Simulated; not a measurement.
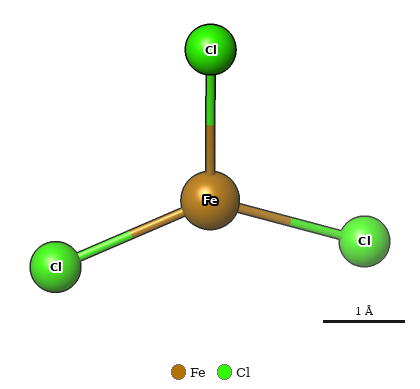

Fig. 1: The input geometry (ball-and-stick view, seen at a tilt). Sticks mark near contacts.

**Run report: FeCl3 (charge +1), single-point calculation**

System: FeCl3, charge +1, multiplicity 5.
Method: UKS PBE-D4/def2-TZVP.

The geometry comes from this level: r2SCAN-D4/def2-SVP.

## The input
```yaml
crystal:
  periodic: [false, false, false]
  atoms:
    - {symbol: Fe, position_ang: [-0.146525, 0.002338, 0.001639]}
    - {symbol: Cl, position_ang: [1.918080, -0.024837, 0.018819]}
    - {symbol: Cl, position_ang: [-0.862393, 1.957955, -0.012571]}
    - {symbol: Cl, position_ang: [-0.909172, -1.935455, -0.007887]}
basis:
  gaussian: {orbitals: def2-TZVP, initial_orbitals: start.molden}
total_charge: 1
magnetization: {spin_polarized: true, initial_magnetization: 4}
hamiltonian: {xc: pbe, dispersion: d4}
scf: {omitted_lower_state_checks: [starts]}
output: {orbitals: {seedname: orbitals}}
```

Run on 4 threads of Arm Neoverse V1, 23 GiB of memory available, shared host.

Launched with:
```bash
dft run in.yaml --threads 4 --pin off --events-out ev --progress --plain --max-ram 3916MiB
```

## What the program printed
```
Functional definition: PBE
  name "PBE"
  cite "Perdew, Burke & Ernzerhof, Phys. Rev. Lett. 77, 3865 (1996) doi:10.1103/PhysRevLett.77.3865"
  parent pbe
  parameter kappa = 0.804
  parameter beta = 0.06672455060314922
  exchange = pbe_x(kappa = kappa, mu = beta*pi^2/3)
  correlation = pbe_c(beta = beta)
these checks for a lower state are left out or cut short: starts
1204 factors; their error is unknown
mean field evaluation 1: about -71928.8615 eV, gradient 1.1e1 eV
mean field evaluation 2: about -71929.2545 eV, gradient 9.5e-1 eV
mean field evaluation 4: about -71929.2676 eV, gradient 7.0e-2 eV
mean field evaluation 8: about -71929.2678 eV, gradient 1.4e-5 eV
mean field -71929.26775716 eV, -2643.3518346669 hartree, gradient 1.4e-5 eV, S^2 6.073051; 0 other end points of the search recorded, 0 dependent functions left out
reference -71929.26779493 eV, -2643.3518360548 hartree; 40, 36 occupied and 116, 120 virtual orbitals, 1204 factors
Total energy: -71929.40715250 eV, -2643.3569573509 hartree
Checks for a lower state left out: starts
```

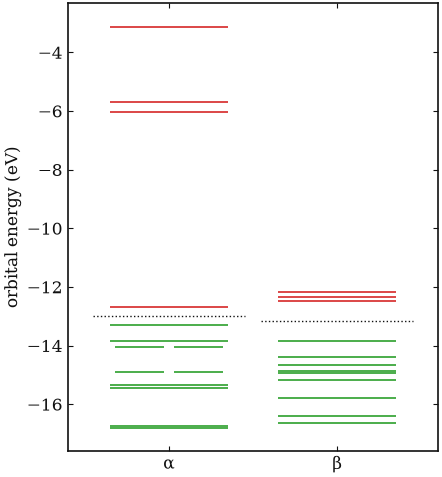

Fig. 2: Orbital energies near the frontier for α and β spins; the dotted line parts filled from empty levels, and levels within 0.02 eV of each other stand side by side. α: highest filled −13.31 eV, lowest empty −12.69 eV, 0.62 eV apart; β: highest filled −13.85 eV, lowest empty −12.47 eV, 1.38 eV apart.

## Key numbers

| quantity | value |
| --- | --- |
| outcome | converged |
| total energy | −71929.4072 eV |
| mean-field energy | −71929.2678 eV |
| dispersion energy | −0.1394 eV |
| ⟨S²⟩ | 6.073 |
| SCF solution under orbital rotations | stable |
| HOMO (either spin) | −13.31 eV |
| LUMO (either spin) | −12.69 eV |
| wall time | 3.2 s (CPU time 12 s) |
| peak memory | 0.37 GiB |
